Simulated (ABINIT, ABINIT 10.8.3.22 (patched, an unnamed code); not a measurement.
## A GW chain in ABINIT: MgS (Niningerite)

Aim: the G0W0 gap of MgS (Niningerite) on LDA, step by step.

Main program and level: ABINIT 10.8.3.22 (patched build); LDA and many-body steps on it, plane waves.

## 1. The structure

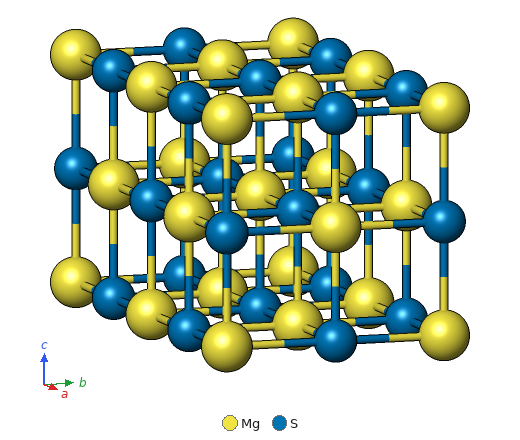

The cell as given, slightly off an axis (magnesium yellow, sulfur blue). 2×1×1 cells are drawn. This picture shows the conventional cell, with its axes. Some periodic images of atoms are drawn too.

The cell and positions come from the Crystallography Open Database and are kept as given unless a step says otherwise.

## 2. Ground state

This step: ABINIT 10.8.3.22 (patched build); DFT, LDA, plane waves, norm-conserving pseudopotentials.

The ground-state density comes first.

File run.abi:

```
acell 3*1.0 Angstrom
rprim 
  0.000000000000 2.601650000000 2.601650000000
  2.601650000000 0.000000000000 2.601650000000
  2.601650000000 2.601650000000 0.000000000000
ntypat 2
znucl 12 16
natom 2
typat 1 2
xred 
  0.000000000000 0.000000000000 0.000000000000
  0.500000000000 0.500000000000 0.500000000000
pp_dirpath "pseudos"
pseudos "Mg.upf, S.upf"
ecut 38
ngkpt 6 6 6
nshiftk 1
shiftk 0 0 0
kptopt 1
chksymbreak 0
nband 13
occopt 1
tolvrs 1e-10
nstep 60
prtwf 0
optforces 0
optstress 0
indata_prefix "in"
outdata_prefix "out"
tmpdata_prefix "tmp"
```

Run with:

```bash
abinit run.abi > log
```

Numbers of over 12 decimals in the logs are rounded to 6 here.

Log:

```text
.Version 10.8.3.22 of ABINIT. v10.8.2 released Aug 2026.

 Symmetries : space group Fm -3 m (#225); Bravais cF (face-center cubic)
================================================================================
 Values of the parameters that define the memory need of the present run
     intxc =       0    ionmov =       0      iscf =       7    lmnmax =       6
     lnmax =       6     mgfft =      40  mpssoang =       3    mqgrid =    3001
     natom =       2  nloc_mem =       1    nspden =       1   nspinor =       1
    nsppol =       1      nsym =      48    n1xccc =    2501    ntypat =       2
    occopt =       1   xclevel =       1
-    mband =          13        mffmem =           1         mkmem =          16
       mpw =        2683          nfft =       64000          nkpt =          16
================================================================================
  Rough estimation (10% accuracy) of disk space for files :
================================================================================

--------------------------------------------------------------------------------
------------- Echo of variables that govern the present computation ------------
--------------------------------------------------------------------------------
 -outvars: echo values of preprocessed input variables --------
            acell      1.8897261259E+00  1.8897261259E+00  1.8897261259E+00 Bohr

      chksymbreak           0
             ecut      3.80000000E+01 Hartree
-          fftalg         112

              ixc       -1012
              kpt      0.00000000E+00  0.00000000E+00  0.00000000E+00
                       1.66666667E-01  0.00000000E+00  0.00000000E+00
                       3.33333333E-01  0.00000000E+00  0.00000000E+00
                       5.00000000E-01  0.00000000E+00  0.00000000E+00
                       1.66666667E-01  1.66666667E-01  0.00000000E+00
                       3.33333333E-01  1.66666667E-01  0.00000000E+00
                       5.00000000E-01  1.66666667E-01  0.00000000E+00
                      -3.33333333E-01  1.66666667E-01  0.00000000E+00
                      -1.66666667E-01  1.66666667E-01  0.00000000E+00
   [... 5 further rows ...]
                      -3.33333333E-01  3.33333333E-01  1.66666667E-01
                      -3.33333333E-01  5.00000000E-01  1.66666667E-01
         kptrlatt        6    0    0      0    6    0      0    0    6
          kptrlen      4.17170881E+01
P           mkmem          16
            natom           2
            nband          13
            ngfft          40      40      40
             nkpt          16
            nstep          60
             nsym          48
           ntypat           2
              occ      2.000000  2.000000  2.000000  2.000000  2.000000  2.000000
                       2.000000  2.000000  0.000000  0.000000  0.000000  0.000000
                       0.000000
        optforces           0
        optstress           0
            prtwf           0
            rprim      0.0000000000E+00  2.6016500000E+00  2.6016500000E+00
[...]
spgroup         225

           tolvrs      1.00000000E-10

             xred      0.0000000000E+00  0.0000000000E+00  0.0000000000E+00
[...]
znucl       12.00000   16.00000

================================================================================

 chkinp: Checking input parameters for consistency.

================================================================================
== DATASET  1 ==================================================================
-   mpi_nproc: 1, omp_nthreads: -1 (-1 if OMP is not activated)

--- !DatasetInfo
iteration_state: {dtset: 1, }
dimensions: {natom: 2, nkpt: 16, mband: 13, nsppol: 1, nspinor: 1, nspden: 1, mpw: 2683, }
cutoff_energies: {ecut:  38.0, pawecutdg:  -1.0, }
electrons: {nelect:   1.60000000E+01, charge:   0.00000000E+00, occopt:   1.00000000E+00, tsmear:   1.00000000E-02, }

 Real(R)+Recip(G) space primitive vectors, cartesian coordinates (Bohr,Bohr^-1):
 R(1)=  0.0000000  4.9164060  4.9164060  G(1)= -0.1017003  0.1017003  0.1017003
 R(2)=  4.9164060  0.0000000  4.9164060  G(2)=  0.1017003 -0.1017003  0.1017003
 R(3)=  4.9164060  4.9164060  0.0000000  G(3)=  0.1017003  0.1017003 -0.1017003
 Unit cell volume ucvol=  2.3766937E+02 bohr^3
 Angles (23,13,12)=  6.00000000E+01  6.00000000E+01  6.00000000E+01 degrees

 getcut: wavevector=  0.0000  0.0000  0.0000  ngfft=  40  40  40
         ecut(hartree)=     38.000   => boxcut(ratio)=   2.07320

--- Pseudopotential description ------------------------------------------------
- Mg Generated using ONCVPSP code by D. R. Hamann
- 12.00000  10.00000  180309                  znucl, zion, pspdat
12 -1012 1 -1 1510                            pspcod,pspxc,lmax,lloc,mmax
     nproj     2     2     0
  pspatm : epsatm=    9.23542517
         --- l  ekb(1:nproj) -->
[...]
pspatm: atomic psp has been read  and splines computed

- S Generated using ONCVPSP code by D. R. Hamann
- 16.00000   6.00000  180309                  znucl, zion, pspdat
12 -1012 2 -1 1132                            pspcod,pspxc,lmax,lloc,mmax
     nproj     2     2     2
  pspatm : epsatm=    8.64647033
         --- l  ekb(1:nproj) -->
[...]
2   -2.858321   -0.603195
 pspatm: atomic psp has been read  and splines computed

   2.86110328E+02                                ecore*ucvol(ha*bohr**3)
--------------------------------------------------------------------------------

_setup2: Arith. and geom. avg. npw (full set) are    2660.634    2660.619

================================================================================

--- !BeginCycle
iteration_state: {dtset: 1, }
solver: {iscf: 7, nstep: 60, nline: 4, wfoptalg: 0, }
tolerances: {tolvrs: 1.00E-10, }

     iter   Etot(hartree)      deltaE(h)  residm     vres2
 ETOT  1  -70.407877803226    -7.041E+01 6.091E-02 1.399E+02
 ETOT  2  -70.447058897312    -3.918E-02 2.280E-03 1.082E+01
 ETOT  3  -70.448624993451    -1.566E-03 8.363E-04 2.021E-01
 ETOT  4  -70.448637506290    -1.251E-05 3.323E-04 1.583E-03
 ETOT  5  -70.448637635684    -1.294E-07 5.913E-05 2.239E-04
 ETOT  6  -70.448637692170    -5.649E-08 2.699E-05 3.456E-06
 ETOT  7  -70.448637692528    -3.584E-10 9.982E-06 4.680E-08
 ETOT  8  -70.448637692542    -1.423E-11 3.440E-06 1.342E-10
 ETOT  9  -70.448637692539     3.084E-12 1.729E-06 2.812E-14

 At SCF step    9       vres2   =  2.81E-14 < tolvrs=  1.00E-10 =>converged.

--- !ResultsGS
iteration_state: {dtset: 1, }
comment   : Summary of ground state results
lattice_vectors:
- [  0.0000000,   4.9164060,   4.9164060, ]
- [  4.9164060,   0.0000000,   4.9164060, ]
- [  4.9164060,   4.9164060,   0.0000000, ]
lattice_lengths: [   6.95285,    6.95285,    6.95285, ]
lattice_angles: [ 60.000,  60.000,  60.000, ] # degrees, (23, 13, 12)
lattice_volume:   2.3766937E+02
convergence: {deltae:  3.084E-12, res2:  2.812E-14, residm:  1.729E-06, diffor:  0.000E+00, }
etotal    :  -7.04486377E+01
entropy   :   0.00000000E+00
fermie    :   1.51554438E-01
cartesian_stress_tensor: null
pressure_GPa: null
xred      :
- [  0.0000E+00,   0.0000E+00,   0.0000E+00, Mg]
- [  5.0000E-01,   5.0000E-01,   5.0000E-01,  S]
cartesian_forces: null
force_length_stats: {min: null, max: null, mean: null, }

 Integrated electronic density in atomic spheres:
 ------------------------------------------------
 Atom  Sphere_radius  Integrated_density
    1        2.00000          8.27459750
    2        2.00000          3.94798772
================================================================================

 ----iterations are completed or convergence reached----

 Mean square residual over all n,k,spin=   12.601E-09; max=  17.291E-07
 reduced coordinates (array xred) for    2 atoms
       0.000000000000      0.000000000000      0.000000000000
       0.500000000000      0.500000000000      0.500000000000
 rms dE/dt=  0.0000E+00; max dE/dt=  0.0000E+00; dE/dt below (all hartree)
    1       0.000000000000      0.000000000000      0.000000000000
    2       0.000000000000      0.000000000000      0.000000000000

 cartesian coordinates (angstrom) at end:
    1      0.000000     0.000000     0.000000
    2      2.601650     2.601650     2.601650
 length scales=  1.889726125908  1.889726125908  1.889726125908 bohr
              =  1.000000000000  1.000000000000  1.000000000000 angstroms
 prteigrs : about to open file out_EIG
 Fermi (or HOMO) energy (hartree) =   0.15155   Average Vxc (hartree)=  -0.37593
 Eigenvalues (hartree) for nkpt=  16  k points:
 kpt#   1, nband= 13, wtk=  0.00463, kpt=  0.0000  0.0000  0.0000 (reduced coord)
  -2.57042   -1.37271   -1.37271   -1.37271   -0.31333    0.15155    0.15155    0.15155
   0.27930    0.43940    0.43940    0.43940    0.52736
 prteigrs : prtvol=0 or 1, do not print more k-points.

--- !EnergyTerms
iteration_state     : {dtset: 1, }
comment             : Components of total free energy in Hartree
kinetic             :  3.77241685450106E+01
hartree             :  2.21226616567495E+01
xc                  : -1.09194401206114E+01
Ewald energy        : -3.83567382364803E+01
psp_core            :  1.20381659547425E+00
local_psp           : -6.55916085367051E+01
non_local_psp       : -1.66314975959769E+01
total_energy        : -7.04486376925393E+01
total_energy_eV     : -1.91700509075486E+03
band_energy         : -1.34841735437844E+01

== END DATASET(S) ==============================================================
================================================================================

 -outvars: echo values of variables after computation  --------
           etotal     -7.0448637693E+01
            nband          13
             nkpt          16
          spgroup         225
 [... the other variables as echoed above ...]

 Calculation completed.
```

Run time: 12 s. Hardware: 1 MPI rank of Arm Neoverse V2, shared host; peak memory 0.07 GiB.

Numbers from this step:

```yaml
total_energy: -1917.0051 eV
gap: 2.559 eV
k_of_the_valence_top: 0, 0, 0
k_of_the_conduction_bottom: 0.5, 0.5, 0
least_direct_gap: 3.476 eV
```

The gap is indirect, with the least direct gap 0.92 eV higher.

## 3. Bands along the symmetry lines

The cheap functional maps the bands first; the places of the edges decide which points the dearer methods must see.

File run.abi:

```
acell 3*1.0 Angstrom
rprim 
  0.000000000000 2.601650000000 2.601650000000
  2.601650000000 0.000000000000 2.601650000000
  2.601650000000 2.601650000000 0.000000000000
ntypat 2
znucl 12 16
natom 2
typat 1 2
xred 
  0.000000000000 0.000000000000 0.000000000000
  0.500000000000 0.500000000000 0.500000000000
pp_dirpath "pseudos"
pseudos "Mg.upf, S.upf"
ecut 38
iscf -2
irdden 1
kptopt 0
nkpt 50
kpt 
  0.00000000 0.00000000 0.00000000
  0.06250000 0.00000000 0.06250000
  0.12500000 0.00000000 0.12500000
  0.18750000 0.00000000 0.18750000
  0.25000000 0.00000000 0.25000000
  0.31250000 0.00000000 0.31250000
  0.37500000 0.00000000 0.37500000
  0.43750000 0.00000000 0.43750000
  0.50000000 0.00000000 0.50000000
  0.51562500 0.03125000 0.51562500
  0.53125000 0.06250000 0.53125000
  0.54687500 0.09375000 0.54687500
  0.56250000 0.12500000 0.56250000
  0.57812500 0.15625000 0.57812500
  0.59375000 0.18750000 0.59375000
  0.60937500 0.21875000 0.60937500
  0.62500000 0.25000000 0.62500000
  0.37500000 0.37500000 0.75000000
  0.32812500 0.32812500 0.65625000
  0.28125000 0.28125000 0.56250000
  0.23437500 0.23437500 0.46875000
  0.18750000 0.18750000 0.37500000
  0.14062500 0.14062500 0.28125000
  0.09375000 0.09375000 0.18750000
  0.04687500 0.04687500 0.09375000
  0.00000000 0.00000000 0.00000000
  0.06250000 0.06250000 0.06250000
  0.12500000 0.12500000 0.12500000
  0.18750000 0.18750000 0.18750000
  0.25000000 0.25000000 0.25000000
  0.31250000 0.31250000 0.31250000
  0.37500000 0.37500000 0.37500000
  0.43750000 0.43750000 0.43750000
  0.50000000 0.50000000 0.50000000
  0.50000000 0.46875000 0.53125000
  0.50000000 0.43750000 0.56250000
  0.50000000 0.40625000 0.59375000
  0.50000000 0.37500000 0.62500000
  0.50000000 0.34375000 0.65625000
  0.50000000 0.31250000 0.68750000
  0.50000000 0.28125000 0.71875000
  0.50000000 0.25000000 0.75000000
  0.50000000 0.21875000 0.71875000
  0.50000000 0.18750000 0.68750000
  0.50000000 0.15625000 0.65625000
  0.50000000 0.12500000 0.62500000
  0.50000000 0.09375000 0.59375000
  0.50000000 0.06250000 0.56250000
  0.50000000 0.03125000 0.53125000
  0.50000000 0.00000000 0.50000000
istwfk *1
nband 15
nbdbuf 2
tolwfr 1e-08
nstep 40
prtwf 0
prtvol 0
indata_prefix "in"
outdata_prefix "out"
tmpdata_prefix "tmp"
```

Run with:

```bash
abinit run.abi > log
```

Log:

```text
.Version 10.8.3.22 of ABINIT. v10.8.2 released Aug 2026.

 Symmetries : space group Fm -3 m (#225); Bravais cF (face-center cubic)
[... echo of the input left out ...]
== DATASET  1 ==================================================================
-   mpi_nproc: 1, omp_nthreads: -1 (-1 if OMP is not activated)

--- !DatasetInfo
iteration_state: {dtset: 1, }
dimensions: {natom: 2, nkpt: 50, mband: 15, nsppol: 1, nspinor: 1, nspden: 1, mpw: 2698, }
cutoff_energies: {ecut:  38.0, pawecutdg:  -1.0, }
electrons: {nelect:   1.60000000E+01, charge:   0.00000000E+00, occopt:   1.00000000E+00, tsmear:   1.00000000E-02, }

 Real(R)+Recip(G) space primitive vectors, cartesian coordinates (Bohr,Bohr^-1):
 R(1)=  0.0000000  4.9164060  4.9164060  G(1)= -0.1017003  0.1017003  0.1017003
 R(2)=  4.9164060  0.0000000  4.9164060  G(2)=  0.1017003 -0.1017003  0.1017003
 R(3)=  4.9164060  4.9164060  0.0000000  G(3)=  0.1017003  0.1017003 -0.1017003
 Unit cell volume ucvol=  2.3766937E+02 bohr^3
 Angles (23,13,12)=  6.00000000E+01  6.00000000E+01  6.00000000E+01 degrees

 getcut: wavevector=  0.0000  0.0000  0.0000  ngfft=  40  40  40
         ecut(hartree)=     38.000   => boxcut(ratio)=   2.07320

--- Pseudopotential description ------------------------------------------------
- Mg Generated using ONCVPSP code by D. R. Hamann
- 12.00000  10.00000  180309                  znucl, zion, pspdat
12 -1012 1 -1 1510                            pspcod,pspxc,lmax,lloc,mmax
     nproj     2     2     0
  pspatm : epsatm=    9.23542517
         --- l  ekb(1:nproj) -->
             0    2.239033   -0.828749
             1   -6.545315   -2.523783
 pspatm: atomic psp has been read  and splines computed

- S Generated using ONCVPSP code by D. R. Hamann
- 16.00000   6.00000  180309                  znucl, zion, pspdat
12 -1012 2 -1 1132                            pspcod,pspxc,lmax,lloc,mmax
     nproj     2     2     2
  pspatm : epsatm=    8.64647033
         --- l  ekb(1:nproj) -->
             0    6.829465    0.577472
[...]
pspatm: atomic psp has been read  and splines computed

--------------------------------------------------------------------------------

================================================================================
 prteigrs : about to open file out_EIG
 Non-SCF case, kpt    1 (  0.00000  0.00000  0.00000), residuals and eigenvalues=
  7.21E-09  1.88E-09  2.51E-09  7.84E-09  5.38E-09  1.86E-09  3.23E-09  5.15E-09
  3.93E-09  1.90E-09  3.75E-09  7.07E-09  7.28E-09  5.56E-09  3.88E-04
 -2.5704E+00 -1.3727E+00 -1.3727E+00 -1.3727E+00 -3.1333E-01  1.5155E-01
  1.5155E-01  1.5155E-01  2.7930E-01  4.3940E-01  4.3940E-01  4.3940E-01
[...]
Non-SCF case, kpt    2 (  0.06250  0.00000  0.06250), residuals and eigenvalues=
  5.89E-09  2.17E-09  2.45E-09  8.63E-09  7.08E-09  7.61E-09  1.20E-09  5.42E-09
[...]
4.46E-09  2.57E-09  1.43E-09  2.25E-09  6.78E-09  6.00E-09  4.86E-09  8.67E-09
  8.64E-09  8.96E-09  3.88E-09  5.94E-09  3.02E-09  8.15E-08  3.96E-04
[...]
Non-SCF case, kpt   49 (  0.50000  0.03125  0.53125), residuals and eigenvalues=
[...]
Non-SCF case, kpt   50 (  0.50000  0.00000  0.50000), residuals and eigenvalues=
[...]
-2.5704E+00 -1.3729E+00 -1.3728E+00 -1.3728E+00 -2.5066E-01 -4.2354E-03
  8.9008E-02  8.9008E-02  2.4559E-01  3.0838E-01  5.8472E-01  6.1631E-01
[...]
--- !ResultsGS
iteration_state: {dtset: 1, }
comment   : Summary of ground state results
lattice_vectors:
- [  0.0000000,   4.9164060,   4.9164060, ]
- [  4.9164060,   0.0000000,   4.9164060, ]
- [  4.9164060,   4.9164060,   0.0000000, ]
lattice_lengths: [   6.95285,    6.95285,    6.95285, ]
lattice_angles: [ 60.000,  60.000,  60.000, ] # degrees, (23, 13, 12)
lattice_volume:   2.3766937E+02
convergence: {deltae:  0.000E+00, res2:  0.000E+00, residm:  9.977E-09, diffor:  0.000E+00, }
etotal    :  -7.04486377E+01
entropy   :   0.00000000E+00
fermie    :   1.51554438E-01
cartesian_stress_tensor: null
pressure_GPa: null
xred      :
- [  0.0000E+00,   0.0000E+00,   0.0000E+00, Mg]
- [  5.0000E-01,   5.0000E-01,   5.0000E-01,  S]
cartesian_forces: null
force_length_stats: {min: null, max: null, mean: null, }

 Integrated electronic density in atomic spheres:
 ------------------------------------------------
 Atom  Sphere_radius  Integrated_density
[...]
================================================================================

 ----iterations are completed or convergence reached----

 Mean square residual over all n,k,spin=   44.927E-10; max=  99.770E-10
 reduced coordinates (array xred) for    2 atoms
       0.000000000000      0.000000000000      0.000000000000
       0.500000000000      0.500000000000      0.500000000000

 cartesian coordinates (angstrom) at end:
    1      0.000000     0.000000     0.000000
    2      2.601650     2.601650     2.601650
 length scales=  1.889726125908  1.889726125908  1.889726125908 bohr
              =  1.000000000000  1.000000000000  1.000000000000 angstroms
 prteigrs : about to open file out_EIG
 Eigenvalues (hartree) for nkpt=  50  k points:
 kpt#   1, nband= 15, wtk=  1.00000, kpt=  0.0000  0.0000  0.0000 (reduced coord)
[...]
kpt#   2, nband= 15, wtk=  1.00000, kpt=  0.0625  0.0000  0.0625 (reduced coord)
[...]
kpt#   3, nband= 15, wtk=  1.00000, kpt=  0.1250  0.0000  0.1250 (reduced coord)
[...]
kpt#  49, nband= 15, wtk=  1.00000, kpt=  0.5000  0.0313  0.5313 (reduced coord)
  -2.57040   -1.37292   -1.37279   -1.37279   -0.25059   -0.00365    0.08742    0.08776
   0.24837    0.31120    0.58124    0.59714    0.63378    0.65013    0.72221
 kpt#  50, nband= 15, wtk=  1.00000, kpt=  0.5000  0.0000  0.5000 (reduced coord)
  -2.57040   -1.37292   -1.37280   -1.37280   -0.25066   -0.00424    0.08901    0.08901
   0.24559    0.30838    0.58472    0.61631    0.63321    0.63321    0.72230

== END DATASET(S) ==============================================================
================================================================================

 -outvars: echo values of variables after computation  --------
            nband          15
             nkpt          50
          spgroup         225
 [... the other variables as echoed above ...]

 Calculation completed.
```

Wall time 19 s (1 MPI rank); peak memory 0.09 GiB.

This step gave:

| Quantity | Value |
| --- | --- |
| gap | 2.559 eV |
| k of the valence top | 0, 0, 0 |
| k of the conduction bottom | 0.5, 0, 0.5 |
| least direct gap | 3.476 eV |

The gap is 2.559 eV, as in the run before at this level.

The electronic bands at the labelled points (eV, zero at the top of the highest filled band; v1 is the highest filled band, c1 the lowest empty one):

```
    point      v4     v3     v2     v1    c1    c2     c3     c4
        Γ  -12.65   0.00   0.00   0.00  3.48  7.83   7.83   7.83
        X  -10.94  -4.24  -1.70  -1.70  2.56  4.27  11.79  12.65
        U  -10.94  -3.74  -3.24  -1.37  3.71  6.57   9.51   9.92
jump to K  -10.94  -3.74  -3.24  -1.37  3.71  6.57   9.51   9.92
        Γ  -12.65   0.00   0.00   0.00  3.48  7.83   7.83   7.83
        L  -11.31  -4.90  -0.59  -0.59  4.37  6.73   6.73   9.85
        W  -10.90  -3.27  -3.27  -2.41  5.08  7.83   7.83   7.85
        X  -10.94  -4.24  -1.70  -1.70  2.56  4.27  11.79  12.65
```

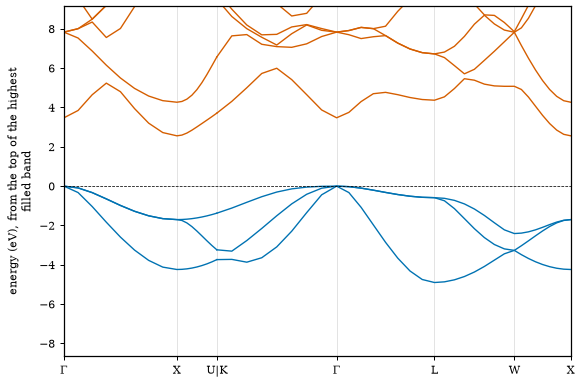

Electronic bands along the path; lines of filled and empty bands in two colours.

(Continued in part 2 of 2.)

[Paths, hosts, dates, memory and timing lines, banners, echoed tables and standing remarks are left out of the program output.]

[Logs are printed without paths, hosts, clocks, repeated set-up lines and the standing remarks that a program may print on its own settings, such as how far it seeks lower states.]

[Runs of the session that timed out or met a known fault of the program may be left out.]

[Hosts, paths, dates, database ids (printed as entryN), source tags and the programs' standing remarks are cut or masked in the printed files.]

[G0W0 gaps are taken among the corrected bands and points alone; a level outside them can change the order at an edge.]

[Where the unnamed code stands beside ABINIT at settings called matched, ABINIT's density can come from a denser mesh and the files from another edition; pairs whose starting gaps differed by over 0.03 eV were left out, so agreement reads better than it is.]
